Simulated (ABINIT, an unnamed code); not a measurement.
# CaO2 (I4/mmm): G0W0 with ABINIT, start to end, part 3 of 3

How does a plane-wave GW calculation on CaO2 (I4/mmm) run from the first input to the gap?

ABINIT 10.8.3; PBEsol and many-body steps on it, plane waves. Known limits of the many-body steps: not at the basis limit; coarse k mesh.

So far. Step 3 (Bands along the symmetry lines): The gap is 2.756 eV, −0.013 eV from the run before at this level. Step 4 (Empty states on the mesh, 4×4×4 mesh, 32 bands): On this mesh the gap is 2.935 eV. The earlier step found 2.769 eV, so this mesh misses an edge.

## 5. Screening, 4×4×4 mesh, 28 bands, screening to 98 eV

The RPA dielectric matrix is built and inverted for each q.

This step: RPA screening on PBEsol, plane waves, norm-conserving pseudopotentials.

Contents of run.abi:

```
acell 3*1.0 Angstrom
rprim 
  -1.640122151100 1.640122151100 3.357568460000
  1.640122151100 -1.640122151100 3.357568460000
  1.640122151100 1.640122151100 -3.357568460000
ntypat 2
znucl 20 8
natom 3
typat 1 2 2
xred 
  0.500000000000 0.500000000000 0.000000000000
  0.887950980000 0.887950980000 0.000000000000
  0.112049020000 0.112049020000 0.000000000000
pp_dirpath "pseudos"
pseudos "Ca.upf, O.upf"
ecut 36
ngkpt 4 4 4
nshiftk 1
shiftk 0 0 0
kptopt 1
chksymbreak 0
istwfk *1
occopt 1
irdwfk 1
optdriver 3
nband 28
ecuteps 3.6
inclvkb 2
awtr 1
symchi 1
indata_prefix "in"
outdata_prefix "out"
tmpdata_prefix "tmp"
```

Started as:

```console
$ OMP_NUM_THREADS=1 mpirun -n 4 abinit run.abi > log
```

Numbers of over 12 decimals in the logs are rounded to 6 here.

The program printed:

```text
.Version 10.8.3 of ABINIT. v10.8.2 released Aug 2026.

 Symmetries : space group I4/m m m (#139); Bravais tI (body-center tetrag.)
[... echo of the input left out ...]
== DATASET  1 ==================================================================
-   mpi_nproc: 4, omp_nthreads: 1 (-1 if OMP is not activated)

--- !DatasetInfo
iteration_state: {dtset: 1, }
dimensions: {natom: 3, nkpt: 13, mband: 28, nsppol: 1, nspinor: 1, nspden: 1, mpw: 2540, }
cutoff_energies: {ecut:  36.0, pawecutdg:  -1.0, }
electrons: {nelect:   2.20000000E+01, charge:   0.00000000E+00, occopt:   1.00000000E+00, tsmear:   1.00000000E-02, }

 SCREENING: Calculation of the susceptibility and dielectric matrices

 Based on a program developped by R.W. Godby, V. Olevano, G. Onida, and L. Reining.
 Incorporated in ABINIT by V. Olevano, G.-M. Rignanese, and M. Torrent.
.Using double precision arithmetic ; gwpc =  8

[... cell and pseudopotentials left out ...]
--------------------------------------------------------------------------------

 ==== K-mesh for the wavefunctions ====
 Number of points in the irreducible wedge :    13
[... list of points left out ...]
 Together with 16 symmetry operations and time-reversal symmetry
 yields    64 points in the full Brillouin Zone.

 ==== Q-mesh for the screening function ====
 Number of points in the irreducible wedge :    13
[... list of points left out ...]
 Together with 16 symmetry operations and time-reversal symmetry
 yields    64 points in the full Brillouin Zone.

 setmesh: FFT mesh size selected  =    45x   45x   45
          total number of points  =        91125

 vcoul_init : cutoff-mode = AUXILIARY_FUNCTION
 q-points for optical limit:   1
     1)      0.000010    0.000020    0.000030

- screening: taking advantage of time-reversal symmetry
- Maximum band index for partially occupied states nbvw = 11
- Remaining bands to be divided among processors   nbcw = 17
- Number of bands treated by each node ~4

 Number of electrons calculated from density =   22.0000; Expected =   22.0000
 average of density, n =  0.090238
 r_s =    1.3831
 omega_plasma =   28.9768 [eV]

 calculating chi0 at frequencies [eV] :
  1    0.000000E+00    0.000000E+00
  2    0.000000E+00    2.897677E+01

--------------------------------------------------------------------------------
  q-point number  1        q = ( 0.000000, 0.000000, 0.000000) [r.l.u.]
--------------------------------------------------------------------------------
[... chi0 elements left out ...]
 For q-point:  0.000010 0.000020 0.000030
  dielectric constant =   3.3098
  dielectric constant without local fields =   3.5554

  Average fulfillment of the sum rule on Im[epsilon] for q-point    1 :     26.10  [%]
[... wings left out ...]
  q-point number  2        q = ( 0.250000, 0.000000, 0.000000) [r.l.u.]
--------------------------------------------------------------------------------
[... chi0 elements left out ...]
  Average fulfillment of the sum rule on Im[epsilon] for q-point    2 :     47.33  [%]

 [... 11 further q-points ...]
```

Numbers from this step:

```
ε∞ with local fields, on this mesh, along the program's q direction : 3.310
the same without local fields                                       : 3.555
plasma frequency                                                    : 28.98 eV
plane waves in the screening matrix                                 : 77
```

Local fields lower ε∞ by 7 %. On a Γ-centred mesh this coarse the value itself is usually too large, while a short band sum pulls it down.

## 6. Self-energy, 4×4×4 mesh, 28 bands, screening to 98 eV

The self-energy is evaluated for the states that the input lists, and the levels follow from it, in one-shot runs by the linearised quasiparticle equation.

This step: G0W0 on PBEsol, plane waves, norm-conserving pseudopotentials.

run.abi: that of step 5 with these lines changed.

```diff
@@ -24,8 +24,19 @@
 irdwfk 1
-optdriver 3
+optdriver 4
 nband 28
+gwcalctyp 0
+ecutsigx 36
+symsigma 1
+nkptgw 3
+kptgw 
+  0.5000000000 0.5000000000 0.5000000000
+  -0.2500000000 -0.2500000000 0.2500000000
+  0.0000000000 0.0000000000 0.0000000000
+bdgw 
+  10 13
+  10 13
+  10 13
 ecuteps 3.6
-inclvkb 2
-awtr 1
-symchi 1
+irdscr 1
+ppmodel 1
 indata_prefix "in"
```

The program printed:

```text
.Version 10.8.3 of ABINIT. v10.8.2 released Aug 2026.

 Symmetries : space group I4/m m m (#139); Bravais tI (body-center tetrag.)
[... echo of the input left out ...]
== DATASET  1 ==================================================================
-   mpi_nproc: 4, omp_nthreads: 1 (-1 if OMP is not activated)

--- !DatasetInfo
iteration_state: {dtset: 1, }
dimensions: {natom: 3, nkpt: 13, mband: 28, nsppol: 1, nspinor: 1, nspden: 1, mpw: 2540, }
cutoff_energies: {ecut:  36.0, pawecutdg:  -1.0, }
electrons: {nelect:   2.20000000E+01, charge:   0.00000000E+00, occopt:   1.00000000E+00, tsmear:   1.00000000E-02, }

 SIGMA: Calculation of the GW corrections

 Based on a program developped by R.W. Godby, V. Olevano, G. Onida, and L. Reining.
 Incorporated in ABINIT by V. Olevano, G.-M. Rignanese, and M. Torrent.
.Using double precision arithmetic ; gwpc =  8

[... cell and pseudopotentials left out ...]
--------------------------------------------------------------------------------

 ==== K-mesh for the wavefunctions ====
 Number of points in the irreducible wedge :    13
[... list of points left out ...]
 Together with 16 symmetry operations and time-reversal symmetry
 yields    64 points in the full Brillouin Zone.

 ==== Q-mesh for screening function ====
 Number of points in the irreducible wedge :    13
[... list of points left out ...]
 Together with 16 symmetry operations and time-reversal symmetry
 yields    64 points in the full Brillouin Zone.

 vcoul_init : cutoff-mode = AUXILIARY_FUNCTION
 q-points for optical limit:   1
     1)      0.000010    0.000020    0.000030
 setmesh: FFT mesh size selected  =   120x  120x  120
          total number of points  =      1728000

 Number of electrons calculated from density =   22.0000; Expected =   22.0000
 average of density, n =  0.090238
 r_s =    1.3831
 omega_plasma =   28.9768 [eV]

 === KS Band Gaps ===
  >>>> For spin  1
   Minimum direct gap =   2.9358 [eV], located at k-point      :   0.5000  0.5000  0.5000
   Fundamental gap    =   2.9348 [eV], Top of valence bands at :   0.5000  0.5000  0.5000
                                       Bottom of conduction at :  -0.2500 -0.2500  0.2500
 SIGMA fundamental parameters:
 PLASMON POLE MODEL  1
 number of plane-waves for SigmaX                 2525
 number of plane-waves for SigmaC and W             77
 number of plane-waves for wavefunctions          2525
 number of bands                                    28
 number of independent spin polarizations            1
 number of spinorial components                      1
 number of k-points in IBZ                          13
 number of q-points in IBZ                          13
 number of symmetry operations                      16
 number of k-points in BZ                           64
 number of q-points in BZ                           64
 number of frequencies for dSigma/dE                 9
 frequency step for dSigma/dE [eV]                0.25
 number of omega for Sigma on real axis              0
 max omega for Sigma on real axis  [eV]           0.00
 zcut for avoiding poles [eV]                     0.10

 EPSILON^-1 parameters (SCR file):
 dimension of the eps^-1 matrix on file             77
 dimension of the eps^-1 matrix used                77
 number of plane-waves for wavefunctions          2525
 number of bands                                    28
 number of q-points in IBZ                          13
 number of frequencies                               2
 number of real frequencies                          1
 number of imag frequencies                          1

 matrix elements of self-energy operator (all in [eV])

 Perturbative Calculation

--- !SelfEnergy_ee
iteration_state: {dtset: 1, }
kpoint     : [   0.500,    0.500,    0.500, ]
spin       : 1
KS_gap     :    2.936
QP_gap     :    5.784
Delta_QP_KS:    2.848
data: !SigmaeeData |
     Band     E0 <VxcDFT>   SigX SigC(E0)      Z dSigC/dE  Sig(E)    E-E0       E
       10   5.158 -20.226 -25.887   5.077   0.793  -0.262 -20.688  -0.463   4.695
       11   5.158 -20.226 -25.887   5.077   0.793  -0.262 -20.688  -0.463   4.695
       12   8.094 -17.996 -11.681  -3.342   0.802  -0.247 -15.611   2.385  10.479
       13   8.174 -12.356  -6.121  -3.359   0.861  -0.162  -9.880   2.475  10.650

--- !SelfEnergy_ee
iteration_state: {dtset: 1, }
kpoint     : [  -0.250,   -0.250,    0.250, ]
spin       : 1
KS_gap     :    3.467
QP_gap     :    6.485
Delta_QP_KS:    3.018
data: !SigmaeeData |
     Band     E0 <VxcDFT>   SigX SigC(E0)      Z dSigC/dE  Sig(E)    E-E0       E
       10   4.626 -19.468 -25.190   5.023   0.788  -0.270 -20.019  -0.551   4.075
       11   4.626 -19.468 -25.190   5.023   0.788  -0.270 -20.019  -0.551   4.075
       12   8.093 -17.545 -11.211  -3.295   0.812  -0.232 -15.078   2.467  10.560
       13   8.460 -12.669  -6.260  -3.409   0.860  -0.163 -10.090   2.579  11.040

--- !SelfEnergy_ee
iteration_state: {dtset: 1, }
kpoint     : [   0.000,    0.000,    0.000, ]
spin       : 1
KS_gap     :    4.770
QP_gap     :    8.150
Delta_QP_KS:    3.380
data: !SigmaeeData |
     Band     E0 <VxcDFT>   SigX SigC(E0)      Z dSigC/dE  Sig(E)    E-E0       E
       10   4.019 -18.590 -24.397   4.971   0.794  -0.260 -19.253  -0.663   3.356
       11   4.019 -18.590 -24.397   4.971   0.794  -0.260 -19.253  -0.663   3.356
       12   8.788 -13.094  -6.455  -3.472   0.858  -0.166 -10.377   2.717  11.506
       13   9.572 -20.399 -12.835  -3.809   0.802  -0.247 -17.388   3.012  12.584

== END DATASET(S) ==============================================================
================================================================================

 -outvars: echo values of variables after computation  --------
           etotal      0.0000000000E+00
            nband          28
             nkpt          13
          spgroup         139
 [... the other variables as echoed above ...]

 Calculation completed.
```

This step gave:

```yaml
g0w0_gap_on_the_points_computed: 5.784 eV
starting_gap_on_the_mesh: 2.935 eV
k_of_the_valence_top: 0.5, 0.5, 0.5
k_of_the_conduction_bottom: 0.5, 0.5, 0.5
z_at_the_valence_top: 0.793
z_at_the_conduction_bottom: 0.802
least_direct_g0w0_gap_on_the_computed_points: 5.784 eV
```

The gap on the mesh goes from 2.93 eV to 5.78 eV, a correction of +2.85 eV. The start differs from the 2.77 eV found before because the two sample other k points.

Limits: finite bands, cutoff and mesh; coarse k mesh. v1 is the top filled band, c1 the lowest empty one. The levels before and after the correction (eV, zero at the valence-band top of each column):

|  | conduction bottom | valence top |
| --- | --- | --- |
| Kohn-Sham | 2.93 | 0.00 |
| G0W0 | 5.78 | 0.00 |

|  | level | energy (eV) |
| --- | --- | --- |
| Kohn-Sham | (0.5 0.5 0.5) v2-v1 | 0.000 |
| Kohn-Sham | (0.5 0.5 0.5) c1 | 2.936 |
| Kohn-Sham | (0.5 0.5 0.5) c2 | 3.017 |
| G0W0 | (0.5 0.5 0.5) v2-v1 | 0.000 |
| G0W0 | (0.5 0.5 0.5) c1 | 5.784 |
| G0W0 | (0.5 0.5 0.5) c2 | 5.955 |

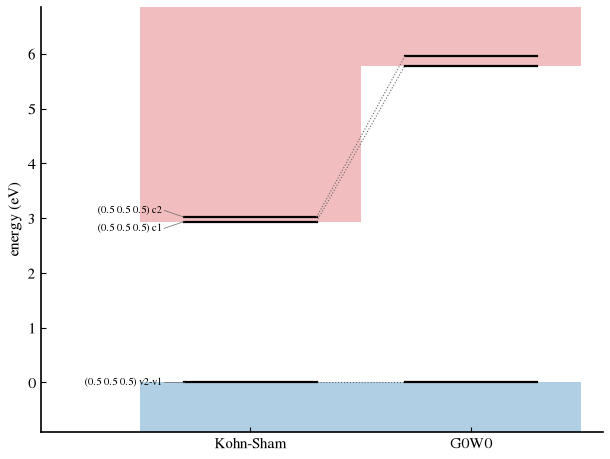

Levels before and after the correction. Shaded: valence and conduction bands.

## 8. What came out

```json
{
  "PBEsol gap": "2.76 eV, indirect",
  "G0W0 gap on the mesh": "5.78 eV",
  "G0W0 gap over the zone (rigid shift)": "5.61 eV",
  "GW settings": "4×4×4 mesh, 28 bands, screening to 98 eV, Godby-Needs plasmon pole",
  "known limits": "not at the basis limit; coarse k mesh"
}
```

What this shows: G0W0 moves the gap on the mesh from 2.93 eV to 5.78 eV (+2.85 eV), with Z of 0.79 and 0.80 at the edges. The mesh misses the band edges by 0.18 eV in all; a rigid shift gives 5.61 eV for the zone. Local fields lower the RPA ε∞ on this mesh from 3.56 to 3.31; a Γ-centred mesh this coarse tends to raise both, most where the direct gap is narrow, while a short band sum lowers them. Only 3 of the mesh's irreducible points were corrected, so a valley elsewhere could overtake. Bands and cutoff are finite, so the gap is not at the basis limit. The miss can reach some tenths of an eV and take either sign; the mesh is an error of its own. In the G0W0 run levels were corrected at 3 k points alone, so a gap called «on the mesh» is the least over those, and an edge elsewhere would be missed. A denser mesh or path gives a starting gap of 2.76 eV: the GW mesh misses a band edge, so its gaps are not the fundamental one. The 4×4×4 mesh is coarse for this cell, which bears on the long-range parts of exchange and screening.

[Paths, hosts, dates, memory and timing lines, banners, echoed tables and standing remarks are left out of the program output.]

[Logs are printed without paths, hosts, clocks, repeated set-up lines and the standing remarks that a program may print on its own settings, such as how far it seeks lower states.]

[Runs of the session that timed out or met a known fault of the program may be left out.]

[Hosts, paths, dates, database ids (printed as entryN), source tags and the programs' standing remarks are cut or masked in the printed files.]

[G0W0 gaps are taken among the corrected bands and points alone; a level outside them can change the order at an edge.]

[Where the unnamed code stands beside ABINIT at settings called matched, ABINIT's density can come from a denser mesh and the files from another edition; pairs whose starting gaps differed by over 0.03 eV were left out, so agreement reads better than it is.]
